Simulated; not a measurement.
## Field-gradient calculation of MgMn3CrO8 (part 1 of 3)

MgMn3CrO8 (P-1, 13 atoms in the cell), computed with DFT, PBE, plane-wave PAW, default files, scalar-relativistic, spin-polarised.

The structure derives from a Materials Project entry. Figures and captions count atoms from 1; the log counts them from 0 in places.

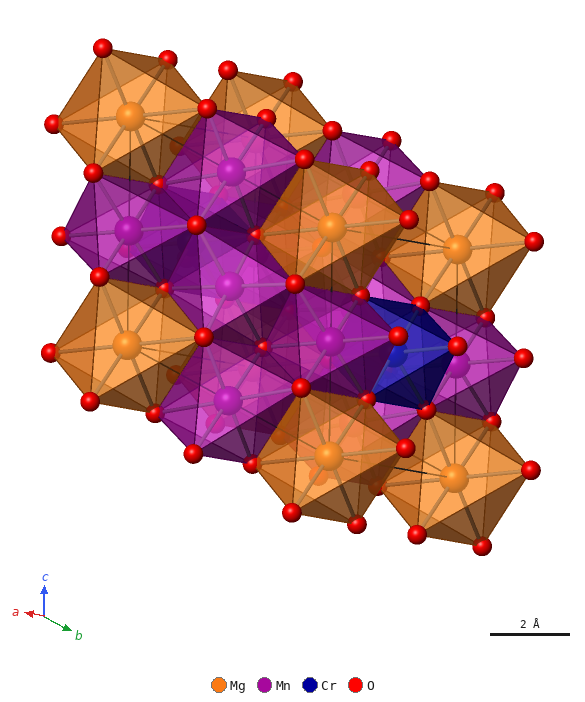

*The structure (polyhedral view of the cell of the calculation, seen at an oblique angle; polyhedra are completed across the faces of the cell).*

## Input
```yaml
crystal:
  lattice:
    - [5.8631432862, 0.0, 0.0]
    - [-2.9045623771, 5.1312216169, 0.0]
    - [-0.1523711271, -3.2765412275, 4.9108263411]
  atoms:
    - { symbol: Mg, position: [0.0, 0.0, 0.0] }
    - { symbol: Mn, position: [0.0, 0.5, 0.0], spin: 3.0 }
    - { symbol: Mn, position: [0.0, 0.5, 0.5], spin: 3.0 }
    - { symbol: Mn, position: [0.0, 0.0, 0.5], spin: 3.0 }
    - { symbol: Cr, position: [0.5, 0.0, 0.5], spin: 4.0 }
    - { symbol: O, position: [0.200752, 0.456132, 0.726328] }
    - { symbol: O, position: [0.778519, 0.042407, 0.28943] }
    - { symbol: O, position: [0.769103, 0.99888, 0.723628] }
    - { symbol: O, position: [0.776748, 0.486103, 0.737741] }
    - { symbol: O, position: [0.223252, 0.513897, 0.262259] }
    - { symbol: O, position: [0.230897, 0.00112, 0.276372] }
    - { symbol: O, position: [0.799248, 0.543868, 0.273672] }
    - { symbol: O, position: [0.221481, 0.957593, 0.71057] }
magnetization:
  spin_polarized: true
kpoints:
  mp_grid: { grid: [5, 5, 5] }
scf:
  occupations: { method: fermi_dirac, width: 0.02 }
hamiltonian:
  xc: pbe
  pseudopotentials: { kind: paw }
output:
  forces: true
  stress: true
  populations: true
  efg:
    quadrupole_moments_barn: { Mg: 0.1994, Mn: 0.33, Cr: -0.15, O: -0.02558 }
    contact_densities: true
  write_density: true
  write_potential: true
  elf: true
  volumetric_format: npy
```

Run as:
```bash
dft run input.yaml --threads 1 --pin off --max-ram 3072MiB --backend cpu --events-out ev --progress --plain --runs-dir out
```

## Output
```
Engine: dft, aarch64-unknown-linux-gnu
Pseudopotentials: kind: paw
Pseudopotential: Mg, paw, valence charge 10, recommended cutoff 420 eV (normal), Mg.paw
Pseudopotential: Mn, paw, valence charge 15, recommended cutoff 420 eV (normal), Mn.paw
Pseudopotential: Cr, paw, valence charge 14, recommended cutoff 420 eV (normal), Cr.paw
Pseudopotential: O, paw, valence charge 6, recommended cutoff 420 eV (normal), O.paw
Functional definition: PBE
  parameter kappa = 0.804
  parameter beta = 0.06672455060314922
  exchange = pbe_x(kappa = kappa, mu = beta*pi^2/3)
  correlation = pbe_c(beta = beta)
Crystal: 13 atoms, lattice volume = 147.743 Å³
Basis set: ecut = 420 eV, 2871 PW (Γ), exchange–correlation on 80×80×80 points (8 copies of the dense FFT grid, shifted against one another)
Bands: 78, of which v1, the nominal top of the filled ones, is band 59 counted from 1 (58 counted from 0)
Symmetry: 2 space group operations
Space group: P-1 (ITA 2), of the structure as read, at distance tolerance 5.3e-5 Å
Magnetic group: BNS 2.4 (UNI 4), of the structure as read, at distance tolerance 5.3e-5 Å
k-points: 63 of 125
Non-local potential: Mg, projectors of the file, l = 0: 3, l = 1: 2, l = 2: 1
Non-local potential: Mn, projectors of the file, l = 0: 3, l = 1: 2, l = 2: 3, l = 3: 1
Non-local potential: Cr, projectors of the file, l = 0: 3, l = 1: 2, l = 2: 3, l = 3: 1
Non-local potential: O, projectors of the file, l = 0: 2, l = 1: 2, l = 2: 1
PAW form: soft (Blöchl's): semilocal exchange-correlation on the pseudo side does not see the compensation charge
PAW one-centre angular grid: Mg, 110 points (default); XC on 64 Gauss nodes
PAW one-centre angular grid: Mn, 590 points (default); XC on 64 Gauss nodes
PAW one-centre angular grid: Cr, 590 points (default); XC on 64 Gauss nodes
PAW one-centre angular grid: O, 110 points (default); XC on 64 Gauss nodes
Initial density: superposition of atomic densities (chi_scale 0.1, normalization cell, long waves kept (reshape's long-wave potential 0.12 eV rms))
Starting moments: Σ|m| = 13 μB on 4 of 13 sites
Initial wavefunctions: pseudopotential atomic-orbital guess
Functional: x = pbe(κ = 0.804, μ = 0.2195149727645171), c = pbe(β = 0.06672455060314922)
SCF iter   1: F=—  HF=-21541.007776 eV  |F-HF|=—  |Δ(HF+E_count)|=         —  Δρ=8.47e-2 (↑8.47e-2 ↓3.96e-2)  dr2=1.96e1  dr2_m=1.75e0  M=11.732 μB ∫|m|=12.311 μB  β_m=0.30  ethr=3.10e-3  ⟨swp⟩=6.5  Hψ=34557  notcnv=0  defer=169
Mixer restart at iter 1: flushing history
preconditioner: auto → Kerker (q_TF=auto, 2.624 Å⁻¹)  [metal: Δε(μ)=0.005 eV  Ē_g=10.555 eV  σ=0.020 eV  W_gap=0.07  n_scr=58 (ndim 8)  ℏωp=26.8 eV  f_vac=0.079  D(μ)=6.45/eV (n_scr^D=58)]
spin=Collinear: Kerker preconditioning applied to the charge; magnetization (m = ρ↑ − ρ↓) channel mixes plain (no charge-response kernel on spin).
SCF iter   2: F=—  HF=-21541.930086 eV  |F-HF|=—  |Δ(HF+E_count)|=   9.22e-1  Δρ=4.66e-2 (↑4.66e-2 ↓2.29e-2)  dr2=5.89e0  dr2_m=8.84e-1  M=11.994 μB ∫|m|=12.440 μB  β_m=0.43  ethr=3.10e-3  ⟨swp⟩=3.0  Hψ=19993  notcnv=0  defer=896
SCF iter   3: F=—  HF=-21541.898912 eV  |F-HF|=—  |Δ(HF+E_count)|=   3.12e-2  Δρ=1.83e-2 (↑1.83e-2 ↓1.35e-2)  dr2=2.30e0  dr2_m=1.13e-1  M=11.973 μB ∫|m|=12.332 μB  β_m=0.56  ethr=3.10e-3  ⟨swp⟩=2.1  Hψ=13243  notcnv=0  defer=898
SCF iter   4: F=—  HF=-21541.468636 eV  |F-HF|=—  |Δ(HF+E_count)|=   4.30e-1  Δρ=8.37e-3 (↑8.37e-3 ↓5.33e-3)  dr2=4.89e-1  dr2_m=1.07e-2  M=12.059 μB ∫|m|=12.331 μB  β_m=0.78  ethr=1.97e-3  ⟨swp⟩=2.7  Hψ=15558  notcnv=0  defer=972
SCF iter   5: F=—  HF=-21541.483103 eV  |F-HF|=—  |Δ(HF+E_count)|=   1.45e-2  Δρ=7.83e-3 (↑7.83e-3 ↓3.96e-3)  dr2=1.99e-1  dr2_m=1.55e-2  M=11.901 μB ∫|m|=12.163 μB  β_m=0.75  ethr=4.18e-4  ⟨swp⟩=3.0  Hψ=16724  notcnv=0  defer=1006
SCF iter   6: F=—  HF=-21541.482765 eV  |F-HF|=—  |Δ(HF+E_count)|=   3.38e-4  Δρ=6.25e-3 (↑6.25e-3 ↓4.21e-3)  dr2=7.37e-2  dr2_m=2.53e-2  M=12.164 μB ∫|m|=12.412 μB  β_m=0.80  ethr=1.70e-4  ⟨swp⟩=2.8  Hψ=18474  notcnv=0  defer=1014
SCF iter   7: F=—  HF=-21541.488827 eV  |F-HF|=—  |Δ(HF+E_count)|=   6.06e-3  Δρ=3.72e-3 (↑3.72e-3 ↓2.45e-3)  dr2=4.09e-2  dr2_m=4.79e-3  M=12.145 μB ∫|m|=12.403 μB  β_m=0.79  ethr=6.30e-5  ⟨swp⟩=3.0  Hψ=16452  notcnv=0  defer=1013
SCF iter   8: F=—  HF=-21541.486375 eV  |F-HF|=—  |Δ(HF+E_count)|=   2.45e-3  Δρ=1.24e-3 (↑1.24e-3 ↓8.73e-4)  dr2=9.03e-3  dr2_m=1.73e-4  M=12.132 μB ∫|m|=12.392 μB  β_m=0.79  ethr=3.50e-5  ⟨swp⟩=2.2  Hψ=14556  notcnv=0  defer=1017
SCF iter   9: F=—  HF=-21541.487482 eV  |F-HF|=—  |Δ(HF+E_count)|=   1.11e-3  Δρ=1.06e-3 (↑1.06e-3 ↓9.32e-4)  dr2=2.39e-3  dr2_m=8.31e-4  M=12.083 μB ∫|m|=12.346 μB  β_m=0.90  ethr=7.72e-6  ⟨swp⟩=2.2  Hψ=15389  notcnv=0  defer=1017
SCF iter  10: F=—  HF=-21541.488291 eV  |F-HF|=—  |Δ(HF+E_count)|=   8.10e-4  Δρ=6.38e-4 (↑6.38e-4 ↓5.07e-4)  dr2=1.09e-3  dr2_m=2.06e-4  M=12.075 μB ∫|m|=12.338 μB  β_m=0.92  ethr=2.04e-6  ⟨swp⟩=2.0  Hψ=14766  notcnv=0  defer=1016
SCF iter  11: F=—  HF=-21541.488311 eV  |F-HF|=—  |Δ(HF+E_count)|=   1.94e-5  Δρ=1.80e-4 (↑1.80e-4 ↓1.53e-4)  dr2=1.28e-4  dr2_m=3.61e-6  M=12.088 μB ∫|m|=12.349 μB  β_m=0.82  ethr=9.36e-7  ⟨swp⟩=2.0  Hψ=17805  notcnv=0  defer=1014
SCF iter  12: F=—  HF=-21541.488324 eV  |F-HF|=—  |Δ(HF+E_count)|=   1.35e-5  Δρ=1.55e-4 (↑1.55e-4 ↓1.19e-4)  dr2=5.68e-5  dr2_m=1.34e-5  M=12.091 μB ∫|m|=12.352 μB  β_m=0.91  ethr=1.09e-7  ⟨swp⟩=2.0  Hψ=16940  notcnv=0  defer=1015
SCF iter  13: F=—  HF=-21541.488351 eV  |F-HF|=—  |Δ(HF+E_count)|=   2.66e-5  Δρ=6.58e-5 (↑6.58e-5 ↓5.64e-5)  dr2=1.74e-5  dr2_m=1.77e-6  M=12.090 μB ∫|m|=12.351 μB  β_m=0.96  ethr=4.86e-8  ⟨swp⟩=2.5  Hψ=15523  notcnv=0  defer=1014
SCF iter  14: F=—  HF=-21541.488351 eV  |F-HF|=—  |Δ(HF+E_count)|=   1.11e-7  Δρ=5.12e-5 (↑5.12e-5 ↓2.56e-5)  dr2=5.71e-6  dr2_m=8.74e-7  M=12.088 μB ∫|m|=12.350 μB  β_m=0.81  ethr=1.49e-8  ⟨swp⟩=2.0  Hψ=16082  notcnv=0  defer=1015
SCF iter  15: F=—  HF=-21549.049801 eV  |F-HF|=—  |Δ(HF+E_count)|=         —  Δρ=1.54e-1 (↑1.54e-1 ↓1.46e-1)  dr2=1.19e-1  dr2_m=3.04e1  M=6.570 μB ∫|m|=12.197 μB  β_m=1.00  ethr=4.88e-9  ⟨swp⟩=2.3  Hψ=16739  notcnv=0  defer=1016
Mixer restart at iter 15: flushing history
SCF iter  16: F=—  HF=-21541.680644 eV  |F-HF|=—  |Δ(HF+E_count)|=    7.37e0  Δρ=1.91e-2 (↑6.97e-3 ↓1.91e-2)  dr2=3.12e-1  dr2_m=1.87e-1  M=6.310 μB ∫|m|=12.470 μB  β_m=0.81  ethr=4.27e-5  ⟨swp⟩=4.1  Hψ=25053  notcnv=0  defer=1017
SCF iter  17: F=—  HF=-21541.615144 eV  |F-HF|=—  |Δ(HF+E_count)|=   6.55e-2  Δρ=1.00e-2 (↑9.25e-3 ↓1.00e-2)  dr2=3.04e-1  dr2_m=4.48e-2  M=6.678 μB ∫|m|=12.599 μB  β_m=0.66  ethr=4.27e-5  ⟨swp⟩=3.9  Hψ=21919  notcnv=0  defer=1198
SCF iter  18: F=—  HF=-21541.577538 eV  |F-HF|=—  |Δ(HF+E_count)|=   3.76e-2  Δρ=1.93e-3 (↑1.93e-3 ↓1.33e-3)  dr2=7.97e-3  dr2_m=1.74e-3  M=6.458 μB ∫|m|=12.496 μB  β_m=0.67  ethr=4.27e-5  ⟨swp⟩=3.0  Hψ=19928  notcnv=0  defer=1206
SCF iter  19: F=—  HF=-21541.578620 eV  |F-HF|=—  |Δ(HF+E_count)|=   1.08e-3  Δρ=9.93e-4 (↑9.93e-4 ↓9.39e-4)  dr2=2.62e-3  dr2_m=7.66e-4  M=6.488 μB ∫|m|=12.534 μB  β_m=0.65  ethr=6.81e-6  ⟨swp⟩=2.0  Hψ=17761  notcnv=0  defer=1206
SCF iter  20: F=—  HF=-21541.578129 eV  |F-HF|=—  |Δ(HF+E_count)|=   4.91e-4  Δρ=4.32e-4 (↑4.32e-4 ↓3.93e-4)  dr2=7.15e-4  dr2_m=1.25e-4  M=6.459 μB ∫|m|=12.512 μB  β_m=0.81  ethr=2.24e-6  ⟨swp⟩=2.5  Hψ=17536  notcnv=0  defer=1203
SCF iter  21: F=—  HF=-21541.578120 eV  |F-HF|=—  |Δ(HF+E_count)|=   9.03e-6  Δρ=3.59e-4 (↑3.59e-4 ↓2.73e-4)  dr2=3.08e-4  dr2_m=5.78e-5  M=6.452 μB ∫|m|=12.508 μB  β_m=0.82  ethr=6.11e-7  ⟨swp⟩=2.3  Hψ=14805  notcnv=0  defer=1195
SCF iter  22: F=—  HF=-21541.578118 eV  |F-HF|=—  |Δ(HF+E_count)|=   1.66e-6  Δρ=1.49e-4 (↑1.10e-4 ↓1.49e-4)  dr2=7.20e-5  dr2_m=5.26e-6  M=6.455 μB ∫|m|=12.512 μB  β_m=0.79  ethr=2.64e-7  ⟨swp⟩=2.0  Hψ=13936  notcnv=0  defer=1192
SCF iter  23: F=—  HF=-21541.578115 eV  |F-HF|=—  |Δ(HF+E_count)|=   3.50e-6  Δρ=6.63e-5 (↑5.91e-5 ↓6.63e-5)  dr2=1.65e-5  dr2_m=1.83e-6  M=6.458 μB ∫|m|=12.513 μB  β_m=0.87  ethr=6.15e-8  ⟨swp⟩=2.0  Hψ=15379  notcnv=0  defer=1187
SCF iter  24: F=—  HF=-21541.578117 eV  |F-HF|=—  |Δ(HF+E_count)|=   2.74e-6  Δρ=5.55e-5 (↑5.55e-5 ↓4.44e-5)  dr2=1.06e-5  dr2_m=1.30e-6  M=6.458 μB ∫|m|=12.514 μB  β_m=0.93  ethr=1.41e-8  ⟨swp⟩=2.1  Hψ=13715  notcnv=0  defer=1187
SCF iter  25: F=—  HF=-21541.578118 eV  |F-HF|=—  |Δ(HF+E_count)|=   3.26e-7  Δρ=2.44e-5 (↑2.44e-5 ↓2.15e-5)  dr2=2.51e-6  dr2_m=1.69e-7  M=6.457 μB ∫|m|=12.513 μB  β_m=0.84  ethr=9.02e-9  ⟨swp⟩=2.3  Hψ=16289  notcnv=0  defer=1187
SCF iter  26: F=—  HF=-21541.578118 eV  |F-HF|=—  |Δ(HF+E_count)|=   5.95e-8  Δρ=1.78e-5 (↑1.65e-5 ↓1.78e-5)  dr2=1.21e-6  dr2_m=1.05e-7  M=6.456 μB ∫|m|=12.512 μB  β_m=0.71  ethr=2.14e-9  ⟨swp⟩=2.0  Hψ=16600  notcnv=0  defer=1187
SCF iter  27: F=—  HF=-21541.578118 eV  |F-HF|=—  |Δ(HF+E_count)|=   9.42e-8  Δρ=5.99e-6 (↑5.99e-6 ↓5.58e-6)  dr2=1.88e-7  dr2_m=2.09e-8  M=6.456 μB ∫|m|=12.512 μB  β_m=0.86  ethr=1.03e-9  ⟨swp⟩=2.0  Hψ=16447  notcnv=0  defer=1187
SCF iter  28: F=—  HF=-21541.578118 eV  |F-HF|=—  |Δ(HF+E_count)|=   5.34e-8  Δρ=3.28e-6 (↑3.28e-6 ↓2.84e-6)  dr2=5.40e-8  dr2_m=2.57e-9  M=6.456 μB ∫|m|=12.512 μB  β_m=0.83  ethr=1.61e-10  ⟨swp⟩=2.0  Hψ=13223  notcnv=0  defer=1187
SCF iter  29: F=—  HF=-21541.578118 eV  |F-HF|=—  |Δ(HF+E_count)|=   5.33e-9  Δρ=2.69e-6 (↑2.69e-6 ↓2.36e-6)  dr2=2.84e-8  dr2_m=2.13e-9  M=6.456 μB ∫|m|=12.512 μB  β_m=0.82  ethr=4.62e-11  ⟨swp⟩=2.0  Hψ=16030  notcnv=0  defer=1187
SCF iter  30: F=-21541.578118 eV  HF=-21541.578118 eV  |F-HF|=1.58e-8  |Δ(HF+E_count)|=   4.34e-9  Δρ=2.30e-6 (↑1.74e-6 ↓2.30e-6)  dr2=2.08e-8  dr2_m=1.42e-9  M=6.456 μB ∫|m|=12.512 μB  ethr=2.43e-11  ⟨swp⟩=15.3  Hψ=68305  notcnv=0
SCF 1 converged in 30 iterations: F = -21541.578118 eV  dr2 = 2.08e-8
  greatest PAW one-centre occupation: 1.001 electrons in one spin orbital (limit 2), on the Mn atom at site 1 (counted from 0), in its partial waves of l = 1
WARN: an SCF from ferrimagnetic starting moments (0.00, 3.40, -3.00, -3.00, -4.00, 0.00, 0.00, 0.00, 0.00, 0.00, 0.00, 0.00, 0.00 Bohr magnetons, atom by atom) was not made, by what the run has read of turns of its moments that order reads lower: the deck asks for what bars it, or types moments that do (magnetization.spin_polarized, in the input reference, names some of the keys), or the run goes by scf.lower_state_search: light, the default, which as a rule tries one only behind a close that has lost an order of both signs, or on which an open d or half-filled 4f shell of a PAW file has lost a moment that was set nearer to Hund's than to what is left; or, under a Hubbard U, one that names an f shell that the input leaves bare beside given moments, or a larger moment for a shell of low spin that is given one. standard, with a start from the atoms, tries one behind each close (in a relaxation, ahead of its steps or at their end). To set out from that order, type those moments (crystal.atoms[].spin; where shells were raised to Hund's moment, beside crystal.symmetry.detect: false) under scf.lower_state_search: light. The bands of the close that named these starting moments, or of the one ahead of a search that led to it (under cold or Methfessel-Paxton smearing those of the Gaussian ahead of it) read a cost of -190.98 meV for the turn to them, carried on from a small turn (-190.98 by the pairs of d shells alone)
SCF converged after 30 iterations
Magnetization: 6.4564 μB (61.7282 up, 55.2718 down)
Absolute magnetization: 12.5404 μB (∫|ρ↑−ρ↓|, with the PAW one-centre terms)
Spin contamination: 2.9508 ħ² per cell (⟨S²⟩ above its minimum at these occupations)
Per-site moments (μB) at R_I (Å): [(0.004900090423860016, 0.8616832770318169), (3.0124295626922093, 0.8029650823775193), (2.413834562964956, 0.802268434663508), (2.3887783373912552, 0.7900758054265645), (-2.354450869136811, 0.8397686134533802), (0.025565159522683498, 0.8022684346635081), (0.008882286182731363, 0.8064794635011278), (0.05067266511118831, 0.7900758054265645), (0.015161824868963008, 0.8029023613815676), (0.015161824868963033, 0.8029023613815677), (0.050672665111188384, 0.7900758054265645), (0.025565159522683574, 0.802268434663508), (0.008882286182731338, 0.8064794635011276)]
Free energy (F): -21541.578118 eV
Harris-Foulkes:  -21541.578118 eV  (|F-HF|=1.58e-8)
Internal energy: -21541.570130 eV  (E = F + TS)
E sigma→0 (E₀):  -21541.574124 eV
Entropy (-TS):   -0.007987 eV (-0.614 meV/atom)
Fermi energy:    9.151107 eV
--- Per-component energies (eV) ---
  E_band       = -1686.013517
  E_kinetic    = 2704.660891
  E_local      = -14658.803593  (includes V_loc(G=0)·N_el)
  E_nonlocal   = 1278.664385
  E_hartree    = 5906.772618
  E_xc         = -1094.042209
  E_vxc        = -1397.193798  (∫ρ·V_xc dr)
  E_paw        = -6641.168136  (= ΣΔE_a)
  E_vpaw       = -1426.908090  (= ΣTr[D̂ρ^β])
  E_aug_tail   = 0.019539  (compensation charges beyond the density's cutoff)
  E_ewald      = -9037.673625
  E_smearing   = -0.007987  (= −TS)
  E_closure    = -0.000000  (closes the sum)
  Σ components = -21541.578118   (vs F -21541.578118, Δ=0.00e0)
--- Forces (eV/Å), atoms counted from 1 ---
  atom   1  Mg     0.00000000     0.00000000     0.00000000
  atom   2  Mn     0.00000000     0.00000000     0.00000000
  atom   3  Mn     0.00000000     0.00000000     0.00000000
  atom   4  Mn     0.00000000     0.00000000     0.00000000
  atom   5  Cr     0.00000000     0.00000000     0.00000000
  atom   6  O     -0.42739041    -0.27307562    -0.02160281
  atom   7  O     -0.00074635    -0.03814600     0.28948762
  atom   8  O     -0.11925885     0.54104800     0.08257204
  atom   9  O      0.33236416    -0.21325367     0.12416433
  atom  10  O     -0.33236416     0.21325367    -0.12416433
  atom  11  O      0.11925885    -0.54104800    -0.08257204
  atom  12  O      0.42739041     0.27307562     0.02160281
  atom  13  O      0.00074635     0.03814600    -0.28948762
  max |Σ_I F_I| component: 5.55e-17 eV/Å
--- Stress (GPa, compression-positive) ---
       -7.784770      -0.111246      -0.102701
       -0.111244      -8.075196      -0.453269
       -0.102697      -0.453261      -8.014045
  P = ⅓ Tr σ = -7.9580 GPa (-79.580 kbar)
```

Cost: the run behind this (13 atoms in its input) needed 4.5 min on one thread of Arm Neoverse V2, with a peak memory of 1.7 GiB. The host was shared with other jobs. The program was a development build.
